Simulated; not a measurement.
**Molecular dynamics, with input and output: BCl₂F**

BCl₂F, computed with RKS BLYP-d3bjatm/def2-SVP.

The geometry comes from this level: PBE0-D4/def2-TZVP. Figures and captions count atoms from 1; the log counts them from 0 in places.

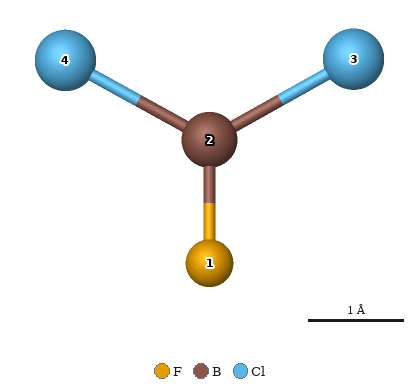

**Figure 1.** The input geometry (ball-and-stick view, seen on its broad side; atoms are numbered from 1 in the order of the input).

Input file
```yaml
crystal:
  periodic: [false, false, false]
  atoms:
    - {symbol: F, position_ang: [0.130316, -1.186797, -0.776161]}
    - {symbol: B, position_ang: [0.021926, -0.096072, -0.058370]}
    - {symbol: Cl, position_ang: [-1.536350, 0.360591, 0.563363]}
    - {symbol: Cl, position_ang: [1.439608, 0.861979, 0.250868]}
basis:
  gaussian: {orbitals: def2-SVP}
hamiltonian: {xc: {name: BLYP}, dispersion: d3bjatm}
md: {timestep: 1 fs, n_steps: 30, ensemble: nvt_langevin, temperature: 1500, initial_velocities: maxwell_boltzmann, friction: 0.01, seed: 825}
```

Command:
```bash
dft run in.yaml --threads 4 --pin off --events-out ev --progress --plain --max-ram 10444MiB
```

What the program printed
```
Functional definition: BLYP
  name "BLYP"
  cite "Becke, Phys. Rev. A 38, 3098 (1988) doi:10.1103/PhysRevA.38.3098"
  cite "Lee, Yang & Parr, Phys. Rev. B 37, 785 (1988) doi:10.1103/PhysRevB.37.785"
  parameter beta = 0.0042
  parameter a = 0.04918
  parameter b = 0.132
  parameter c = 0.2533
  parameter d = 0.349
  exchange = b88_x(beta = beta)
  correlation = lyp_c(a = a, b = b, c = c, d = d)
692 factors; their error is unknown
mean field evaluation 1: about -28429.7472 eV, gradient 2.9e1 eV
mean field evaluation 2: about -28425.8082 eV, gradient 5.9e1 eV
mean field evaluation 4: about -28431.0990 eV, gradient 8.5e-1 eV
mean field evaluation 8: about -28431.1023 eV, gradient 1.9e-2 eV
mean field evaluation 16: about -28431.0637 eV, gradient 3.2e-5 eV
mean field -28431.06366893 eV, -1044.8223185662 hartree, gradient 3.2e-5 eV, S^2 0.000000; 0 other end points of the search recorded, 0 dependent functions left out
the calculation of the forces begins
reference -28431.06391499 eV, -1044.8223276086 hartree; 24, 24 occupied and 40, 40 virtual orbitals, 692 factors
md step     0: t =     0.00 fs  T =  1125.0 K  F+E_penalty+E_count = -28431.25668912 eV  E_kin = 0.581670 eV  (25 SCF iters)
these checks for a lower state are left out or cut short: starts, cluster_reference, orbital_swaps, neighbouring_geometries, increment
692 factors; their error is unknown
mean field -28431.06969068 eV, -1044.8225398612 hartree, gradient 2.9e-5 eV, S^2 0.000000; 0 other end points of the search recorded, 0 dependent functions left out
the calculation of the forces begins
reference -28431.06993710 eV, -1044.8225489170 hartree; 24, 24 occupied and 40, 40 virtual orbitals, 692 factors
md step     1: t =     1.00 fs  T =  1036.9 K  F+E_penalty+E_count = -28431.26235491 eV  E_kin = 0.536101 eV  (25 SCF iters)
[... from here on the SCF iterations and repeated set-up lines of each step are left out, up to the last step ...]
md step     2: t =     2.00 fs  T =  1031.6 K  F+E_penalty+E_count = -28431.26445013 eV  E_kin = 0.533386 eV  (25 SCF iters)
md step     3: t =     3.00 fs  T =  1096.6 K  F+E_penalty+E_count = -28431.26294250 eV  E_kin = 0.566990 eV  (25 SCF iters)
md step     4: t =     4.00 fs  T =  1127.1 K  F+E_penalty+E_count = -28431.25778628 eV  E_kin = 0.582775 eV  (25 SCF iters)
md step     5: t =     5.00 fs  T =  1113.5 K  F+E_penalty+E_count = -28431.24697091 eV  E_kin = 0.575709 eV  (25 SCF iters)
md step     6: t =     6.00 fs  T =  1190.5 K  F+E_penalty+E_count = -28431.22986027 eV  E_kin = 0.615547 eV  (25 SCF iters)
md step     7: t =     7.00 fs  T =  1079.5 K  F+E_penalty+E_count = -28431.20657917 eV  E_kin = 0.558147 eV  (24 SCF iters)
md step     8: t =     8.00 fs  T =  1060.5 K  F+E_penalty+E_count = -28431.17844414 eV  E_kin = 0.548337 eV  (25 SCF iters)
md step     9: t =     9.00 fs  T =   896.5 K  F+E_penalty+E_count = -28431.14817436 eV  E_kin = 0.463514 eV  (26 SCF iters)
md step    10: t =    10.00 fs  T =   958.7 K  F+E_penalty+E_count = -28431.11670443 eV  E_kin = 0.495690 eV  (25 SCF iters)
md step    11: t =    11.00 fs  T =   833.2 K  F+E_penalty+E_count = -28431.08786986 eV  E_kin = 0.430789 eV  (25 SCF iters)
md step    12: t =    12.00 fs  T =   905.5 K  F+E_penalty+E_count = -28431.06404908 eV  E_kin = 0.468165 eV  (25 SCF iters)
md step    13: t =    13.00 fs  T =   953.8 K  F+E_penalty+E_count = -28431.04340589 eV  E_kin = 0.493133 eV  (24 SCF iters)
md step    14: t =    14.00 fs  T =   718.2 K  F+E_penalty+E_count = -28431.02990805 eV  E_kin = 0.371325 eV  (26 SCF iters)
md step    15: t =    15.00 fs  T =   784.2 K  F+E_penalty+E_count = -28431.02074248 eV  E_kin = 0.405461 eV  (26 SCF iters)
md step    16: t =    16.00 fs  T =   647.1 K  F+E_penalty+E_count = -28431.01519907 eV  E_kin = 0.334576 eV  (26 SCF iters)
md step    17: t =    17.00 fs  T =   765.4 K  F+E_penalty+E_count = -28431.01542904 eV  E_kin = 0.395729 eV  (25 SCF iters)
md step    18: t =    18.00 fs  T =   695.0 K  F+E_penalty+E_count = -28431.01928402 eV  E_kin = 0.359318 eV  (25 SCF iters)
md step    19: t =    19.00 fs  T =   838.0 K  F+E_penalty+E_count = -28431.03209436 eV  E_kin = 0.433297 eV  (25 SCF iters)
md step    20: t =    20.00 fs  T =   762.8 K  F+E_penalty+E_count = -28431.04980486 eV  E_kin = 0.394386 eV  (25 SCF iters)
md step    21: t =    21.00 fs  T =   759.1 K  F+E_penalty+E_count = -28431.06443557 eV  E_kin = 0.392481 eV  (26 SCF iters)
md step    22: t =    22.00 fs  T =  1027.0 K  F+E_penalty+E_count = -28431.07564384 eV  E_kin = 0.530994 eV  (24 SCF iters)
md step    23: t =    23.00 fs  T =   835.8 K  F+E_penalty+E_count = -28431.08129650 eV  E_kin = 0.432127 eV  (25 SCF iters)
md step    24: t =    24.00 fs  T =   991.3 K  F+E_penalty+E_count = -28431.08573981 eV  E_kin = 0.512564 eV  (25 SCF iters)
md step    25: t =    25.00 fs  T =  1033.0 K  F+E_penalty+E_count = -28431.09050375 eV  E_kin = 0.534126 eV  (25 SCF iters)
md step    26: t =    26.00 fs  T =  1032.9 K  F+E_penalty+E_count = -28431.09651664 eV  E_kin = 0.534069 eV  (25 SCF iters)
md step    27: t =    27.00 fs  T =  1083.6 K  F+E_penalty+E_count = -28431.10791534 eV  E_kin = 0.560278 eV  (25 SCF iters)
md step    28: t =    28.00 fs  T =   950.7 K  F+E_penalty+E_count = -28431.12251023 eV  E_kin = 0.491527 eV  (24 SCF iters)
md step    29: t =    29.00 fs  T =  1017.6 K  F+E_penalty+E_count = -28431.13540533 eV  E_kin = 0.526153 eV  (24 SCF iters)
these checks for a lower state are left out or cut short: starts, cluster_reference, orbital_swaps, neighbouring_geometries, increment
692 factors; their error is unknown
mean field -28430.95892526 eV, -1044.8184693073 hartree, gradient 2.9e-5 eV, S^2 0.000000; 0 other end points of the search recorded, 0 dependent functions left out
the calculation of the forces begins
reference -28430.95917464 eV, -1044.8184784718 hartree; 24, 24 occupied and 40, 40 virtual orbitals, 692 factors
692 factors; their error is unknown
mean field evaluation 192: about -28430.9958 eV, gradient 1.3e-1 eV
mean field -28430.95892526 eV, -1044.8184693073 hartree, gradient 2.9e-5 eV, S^2 0.000000; 1 other end points of the search recorded, 0 dependent functions left out
the calculation of the forces begins
reference -28430.95917464 eV, -1044.8184784718 hartree; 24, 24 occupied and 40, 40 virtual orbitals, 692 factors
md step    30: t =    30.00 fs  T =  1120.2 K  F+E_penalty+E_count = -28431.14678101 eV  E_kin = 0.579204 eV  (25 SCF iters)
```

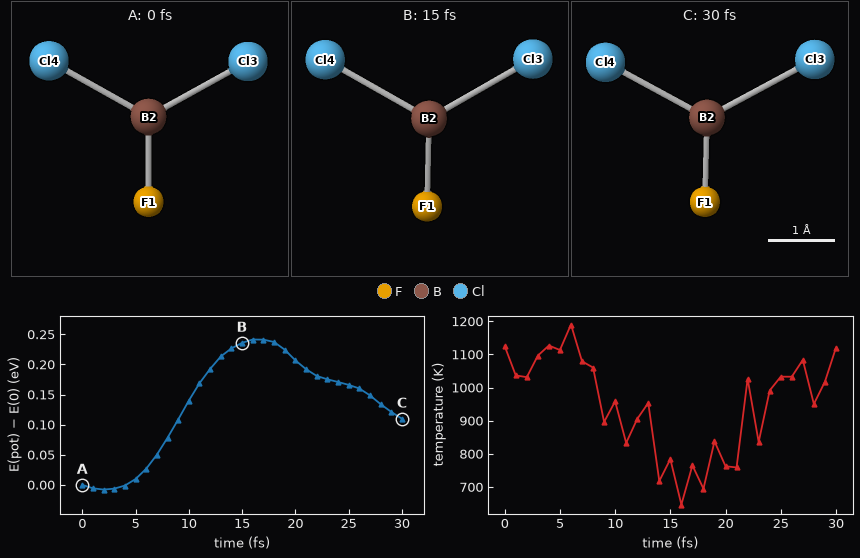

**Figure 2.** Frames of the molecular dynamics (ball-and-stick, seen on its broad side) above the curves, on which the letters mark them. The trajectory kept here has 31 frames over 30 fs. The temperature starts at 1125 K, ranges from 647 to 1191 K and averages 896 K over the second half. The potential energy ends 0.110 eV above its first value. After an unweighted best fit of the last frame on the first, the root-mean-square displacement is 0.07 Å, and Cl3 has moved furthest (0.11 Å).

```
Total energy: -28431.14703039 eV, -1044.8253820433 hartree
Atom 0 at     0.118479    -0.992739    -0.988032 Å, force    -0.370563    -0.658010    -0.621494 eV/Å
Atom 1 at     0.042704    -0.052371    -0.092147 Å, force    -0.991765     0.631096     1.443367 eV/Å
Atom 2 at    -1.545680     0.202832     0.859169 Å, force     1.551012    -0.190454    -0.981250 eV/Å
Atom 3 at     1.514409     0.857798     0.233362 Å, force    -0.188685     0.217367     0.159377 eV/Å
Dipole moment:     0.068823     0.025368    -0.023119 e Å
```

Trajectory as extended XYZ (Å, eV, eV/Å), 31 frames, from step=0 to step=30
```
4
Properties=species:S:1:pos:R:3:forces:R:3 step=0 time_fs=0.0 energy=-28431.25669 temperature=1125.0
F     0.1303   -1.1868   -0.7762    0.0681  -0.6852  -0.4509
B     0.0219   -0.0961   -0.0584   -0.0146   0.1467   0.0965
Cl   -1.5364    0.3606    0.5634   -0.6216   0.1690   0.2397
Cl    1.4396    0.8620    0.2509    0.5681   0.3695   0.1148
4
Properties=species:S:1:pos:R:3:forces:R:3 step=1 time_fs=1.0 energy=-28431.26235 temperature=1036.9
F     0.1322   -1.1838   -0.7843    0.0170  -0.6936  -0.5031
B     0.0150   -0.0925   -0.0721    0.1319   0.2870   0.2959
Cl   -1.5402    0.3561    0.5745   -0.5072   0.1351   0.1548
Cl    1.4440    0.8637    0.2486    0.3584   0.2716   0.0523
4
Properties=species:S:1:pos:R:3:forces:R:3 step=2 time_fs=2.0 energy=-28431.26445 temperature=1031.6
F     0.1344   -1.1818   -0.7918   -0.0275  -0.6594  -0.5262
B     0.0095   -0.0886   -0.0849    0.2298   0.3813   0.4772
Cl   -1.5448    0.3510    0.5852   -0.3641   0.0981   0.0587
Cl    1.4487    0.8661    0.2475    0.1617   0.1801  -0.0097
4
Properties=species:S:1:pos:R:3:forces:R:3 step=3 time_fs=3.0 energy=-28431.26294 temperature=1096.6
F     0.1371   -1.1814   -0.7993   -0.0722  -0.5565  -0.5078
B     0.0051   -0.0843   -0.0978    0.3026   0.4073   0.6347
Cl   -1.5492    0.3457    0.5961   -0.2021   0.0590  -0.0505
Cl    1.4538    0.8690    0.2473   -0.0282   0.0901  -0.0765
4
Properties=species:S:1:pos:R:3:forces:R:3 step=4 time_fs=4.0 energy=-28431.25779 temperature=1127.1
F     0.1400   -1.1826   -0.8067   -0.1316  -0.3148  -0.4064
B     0.0009   -0.0776   -0.1101    0.3658   0.2693   0.7139
Cl   -1.5539    0.3407    0.6076   -0.0410   0.0258  -0.1652
Cl    1.4586    0.8719    0.2484   -0.1932   0.0197  -0.1423
4
Properties=species:S:1:pos:R:3:forces:R:3 step=5 time_fs=5.0 energy=-28431.24697 temperature=1113.5
F     0.1428   -1.1843   -0.8138   -0.1915  -0.0179  -0.2763
B    -0.0022   -0.0692   -0.1220    0.3926   0.0543   0.7690
Cl   -1.5585    0.3360    0.6194    0.1264  -0.0038  -0.2866
Cl    1.4626    0.8751    0.2508   -0.3275  -0.0326  -0.2060
4
Properties=species:S:1:pos:R:3:forces:R:3 step=6 time_fs=6.0 energy=-28431.22986 temperature=1190.5
F     0.1457   -1.1858   -0.8215   -0.2425   0.2985  -0.1412
B    -0.0032   -0.0597   -0.1341    0.3755  -0.2031   0.8198
Cl   -1.5619    0.3310    0.6313    0.2968  -0.0269  -0.4113
Cl    1.4666    0.8785    0.2538   -0.4298  -0.0685  -0.2673
4
Properties=species:S:1:pos:R:3:forces:R:3 step=7 time_fs=7.0 energy=-28431.20658 temperature=1079.5
F     0.1481   -1.1873   -0.8302   -0.2943   0.6388   0.0107
B    -0.0042   -0.0500   -0.1450    0.3906  -0.4857   0.8414
Cl   -1.5640    0.3265    0.6430    0.4409  -0.0424  -0.5235
Cl    1.4715    0.8819    0.2569   -0.5372  -0.1107  -0.3287
4
Properties=species:S:1:pos:R:3:forces:R:3 step=8 time_fs=8.0 energy=-28431.17844 temperature=1060.5
F     0.1498   -1.1884   -0.8395   -0.3533   0.9590   0.1613
B    -0.0068   -0.0417   -0.1540    0.4715  -0.7382   0.8447
Cl   -1.5651    0.3232    0.6550    0.5471  -0.0546  -0.6169
Cl    1.4771    0.8846    0.2601   -0.6652  -0.1662  -0.3890
4
Properties=species:S:1:pos:R:3:forces:R:3 step=9 time_fs=9.0 energy=-28431.14817 temperature=896.5
F     0.1514   -1.1885   -0.8488   -0.4190   1.2505   0.3082
B    -0.0106   -0.0340   -0.1603    0.5854  -0.9704   0.8223
Cl   -1.5659    0.3203    0.6669    0.6237  -0.0633  -0.6916
Cl    1.4825    0.8867    0.2629   -0.7901  -0.2169  -0.4390
4
Properties=species:S:1:pos:R:3:forces:R:3 step=10 time_fs=10.0 energy=-28431.11670 temperature=958.7
F     0.1521   -1.1881   -0.8584   -0.4829   1.5381   0.4666
B    -0.0145   -0.0267   -0.1640    0.6951  -1.2093   0.7631
Cl   -1.5667    0.3174    0.6789    0.6873  -0.0692  -0.7524
Cl    1.4873    0.8886    0.2652   -0.8995  -0.2595  -0.4774
4
Properties=species:S:1:pos:R:3:forces:R:3 step=11 time_fs=11.0 energy=-28431.08787 temperature=833.2
F     0.1516   -1.1863   -0.8680   -0.5282   1.7636   0.5964
B    -0.0172   -0.0203   -0.1663    0.7589  -1.4039   0.7143
Cl   -1.5676    0.3133    0.6908    0.7525  -0.0710  -0.8062
Cl    1.4915    0.8897    0.2672   -0.9832  -0.2887  -0.5045
4
Properties=species:S:1:pos:R:3:forces:R:3 step=12 time_fs=12.0 energy=-28431.06405 temperature=905.5
F     0.1504   -1.1829   -0.8775   -0.5509   1.9054   0.6791
B    -0.0181   -0.0152   -0.1689    0.7627  -1.5257   0.7094
Cl   -1.5681    0.3081    0.7023    0.8295  -0.0726  -0.8631
Cl    1.4954    0.8902    0.2689   -1.0413  -0.3071  -0.5254
4
Properties=species:S:1:pos:R:3:forces:R:3 step=13 time_fs=13.0 energy=-28431.04341 temperature=953.8
F     0.1493   -1.1782   -0.8874   -0.5662   2.0036   0.7424
B    -0.0177   -0.0108   -0.1714    0.7392  -1.6073   0.7211
Cl   -1.5679    0.3030    0.7144    0.9116  -0.0770  -0.9228
Cl    1.4993    0.8905    0.2700   -1.0845  -0.3193  -0.5408
4
Properties=species:S:1:pos:R:3:forces:R:3 step=14 time_fs=14.0 energy=-28431.02991 temperature=718.2
F     0.1478   -1.1723   -0.8963   -0.5682   2.0417   0.7764
B    -0.0165   -0.0078   -0.1729    0.7071  -1.6275   0.7470
Cl   -1.5670    0.2982    0.7255    0.9830  -0.0808  -0.9719
Cl    1.5034    0.8910    0.2708   -1.1220  -0.3334  -0.5515
4
Properties=species:S:1:pos:R:3:forces:R:3 step=15 time_fs=15.0 energy=-28431.02074 temperature=784.2
F     0.1459   -1.1659   -0.9043   -0.5620   2.0708   0.8141
B    -0.0145   -0.0051   -0.1724    0.6550  -1.6445   0.7507
Cl   -1.5665    0.2937    0.7360    1.0535  -0.0830  -1.0119
Cl    1.5071    0.8920    0.2712   -1.1465  -0.3433  -0.5529
4
Properties=species:S:1:pos:R:3:forces:R:3 step=16 time_fs=16.0 energy=-28431.01520 temperature=647.1
F     0.1445   -1.1586   -0.9130   -0.5609   2.1032   0.8664
B    -0.0122   -0.0022   -0.1703    0.5835  -1.6814   0.7177
Cl   -1.5667    0.2891    0.7458    1.1216  -0.0858  -1.0448
Cl    1.5094    0.8926    0.2709   -1.1442  -0.3361  -0.5393
4
Properties=species:S:1:pos:R:3:forces:R:3 step=17 time_fs=17.0 energy=-28431.01543 temperature=765.4
F     0.1442   -1.1499   -0.9225   -0.5646   2.0831   0.8949
B    -0.0101   -0.0011   -0.1685    0.5343  -1.6610   0.6975
Cl   -1.5661    0.2843    0.7545    1.1732  -0.0919  -1.0697
Cl    1.5117    0.8926    0.2703   -1.1430  -0.3302  -0.5227
4
Properties=species:S:1:pos:R:3:forces:R:3 step=18 time_fs=18.0 energy=-28431.01928 temperature=695.0
F     0.1446   -1.1403   -0.9316   -0.5686   2.0354   0.9039
B    -0.0080   -0.0002   -0.1666    0.4909  -1.6254   0.6858
Cl   -1.5644    0.2789    0.7629    1.2091  -0.0942  -1.0871
Cl    1.5138    0.8919    0.2698   -1.1314  -0.3158  -0.5027
4
Properties=species:S:1:pos:R:3:forces:R:3 step=19 time_fs=19.0 energy=-28431.03209 temperature=838.0
F     0.1436   -1.1293   -0.9392   -0.5544   1.9054   0.8557
B    -0.0048   -0.0009   -0.1650    0.4059  -1.5175   0.7226
Cl   -1.5624    0.2730    0.7711    1.2442  -0.0965  -1.1016
Cl    1.5150    0.8902    0.2689   -1.0956  -0.2914  -0.4766
4
Properties=species:S:1:pos:R:3:forces:R:3 step=20 time_fs=20.0 energy=-28431.04980 temperature=762.8
F     0.1420   -1.1180   -0.9451   -0.5250   1.6741   0.7375
B    -0.0006   -0.0050   -0.1635    0.2939  -1.2926   0.8343
Cl   -1.5607    0.2669    0.7795    1.2935  -0.1066  -1.1218
Cl    1.5168    0.8875    0.2674   -1.0624  -0.2749  -0.4500
4
Properties=species:S:1:pos:R:3:forces:R:3 step=21 time_fs=21.0 energy=-28431.06444 temperature=759.1
F     0.1405   -1.1075   -0.9502   -0.4864   1.4011   0.5869
B     0.0051   -0.0112   -0.1620    0.1501  -1.0088   0.9900
Cl   -1.5596    0.2614    0.7881    1.3639  -0.1261  -1.1521
Cl    1.5189    0.8849    0.2664   -1.0277  -0.2662  -0.4249
4
Properties=species:S:1:pos:R:3:forces:R:3 step=22 time_fs=22.0 energy=-28431.07564 temperature=1027.0
F     0.1387   -1.0962   -0.9548   -0.4336   1.0427   0.3717
B     0.0126   -0.0193   -0.1605   -0.0478  -0.6325   1.2159
Cl   -1.5592    0.2560    0.7977    1.4556  -0.1545  -1.1922
Cl    1.5201    0.8828    0.2649   -0.9742  -0.2557  -0.3954
4
Properties=species:S:1:pos:R:3:forces:R:3 step=23 time_fs=23.0 energy=-28431.08130 temperature=835.8
F     0.1363   -1.0840   -0.9584   -0.3789   0.6524   0.1214
B     0.0204   -0.0266   -0.1583   -0.2675  -0.2458   1.4589
Cl   -1.5596    0.2500    0.8072    1.5432  -0.1779  -1.2246
Cl    1.5201    0.8809    0.2627   -0.8969  -0.2287  -0.3557
4
Properties=species:S:1:pos:R:3:forces:R:3 step=24 time_fs=24.0 energy=-28431.08574 temperature=991.3
F     0.1333   -1.0712   -0.9617   -0.3346   0.3095  -0.1028
B     0.0273   -0.0316   -0.1540   -0.4811   0.0566   1.6380
Cl   -1.5599    0.2437    0.8158    1.6056  -0.1896  -1.2347
Cl    1.5186    0.8792    0.2595   -0.7898  -0.1765  -0.3005
4
Properties=species:S:1:pos:R:3:forces:R:3 step=25 time_fs=25.0 energy=-28431.09050 temperature=1033.0
F     0.1308   -1.0576   -0.9646   -0.3023  -0.0298  -0.3291
B     0.0338   -0.0365   -0.1474   -0.6846   0.3301   1.7845
Cl   -1.5594    0.2367    0.8240    1.6458  -0.1967  -1.2257
Cl    1.5165    0.8765    0.2557   -0.6588  -0.1037  -0.2297
4
Properties=species:S:1:pos:R:3:forces:R:3 step=26 time_fs=26.0 energy=-28431.09652 temperature=1032.9
F     0.1286   -1.0441   -0.9678   -0.2845  -0.3043  -0.5113
B     0.0394   -0.0408   -0.1386   -0.8465   0.5308   1.8640
Cl   -1.5575    0.2292    0.8319    1.6637  -0.1983  -1.1989
Cl    1.5156    0.8730    0.2524   -0.5326  -0.0282  -0.1537
4
Properties=species:S:1:pos:R:3:forces:R:3 step=27 time_fs=27.0 energy=-28431.10792 temperature=1083.6
F     0.1258   -1.0312   -0.9720   -0.2868  -0.4396  -0.5853
B     0.0428   -0.0430   -0.1281   -0.9433   0.5871   1.8175
Cl   -1.5544    0.2218    0.8395    1.6554  -0.1913  -1.1554
Cl    1.5157    0.8694    0.2482   -0.4253   0.0439  -0.0768
4
Properties=species:S:1:pos:R:3:forces:R:3 step=28 time_fs=28.0 energy=-28431.12251 temperature=950.7
F     0.1226   -1.0192   -0.9771   -0.3086  -0.5015  -0.5915
B     0.0430   -0.0456   -0.1165   -0.9671   0.5916   1.6972
Cl   -1.5516    0.2151    0.8468    1.6287  -0.1879  -1.1029
Cl    1.5157    0.8657    0.2432   -0.3529   0.0977  -0.0028
4
Properties=species:S:1:pos:R:3:forces:R:3 step=29 time_fs=29.0 energy=-28431.13541 temperature=1017.6
F     0.1199   -1.0067   -0.9823   -0.3352  -0.5953  -0.6200
B     0.0424   -0.0498   -0.1044   -0.9677   0.6433   1.5926
Cl   -1.5491    0.2090    0.8532    1.5933  -0.1910  -1.0446
Cl    1.5153    0.8621    0.2383   -0.2903   0.1430   0.0721
4
Properties=species:S:1:pos:R:3:forces:R:3 step=30 time_fs=30.0 energy=-28431.14678 temperature=1120.2
F     0.1185   -0.9927   -0.9880   -0.3706  -0.6580  -0.6215
B     0.0427   -0.0524   -0.0921   -0.9918   0.6311   1.4434
Cl   -1.5457    0.2028    0.8592    1.5510  -0.1905  -0.9812
Cl    1.5144    0.8578    0.2334   -0.1887   0.2174   0.1594
```

Summary

```tsv
quantity	value
outcome	finished
mean temperature over the second half	896 K
trajectory	30 steps, 30 fs
ensemble	nvt_langevin
temperature in the input	1500 K
time step	1 fs
potential energy (last step)	−28431.1470 eV
mean-field energy (last step)	−28430.9592 eV
dispersion energy (last step)	−0.1879 eV
SCF solution under orbital rotations (last step)	stable
largest force (length of the vector) (last step)	1.862 eV/Å
dipole moment (last step)	0.37 D
hardware	4 threads of Arm Neoverse V1, 23 GiB of memory available, shared host
wall time	11 s (CPU time 36 s)
peak memory	0.11 GiB
```

Remarks

So short a trajectory is not equilibrated. The logged temperature at the start can lie below the typed one, since it is counted over all degrees of freedom. The temperature stays far from the 1500 K of the thermostat over the second half: the run isn't equilibrated.
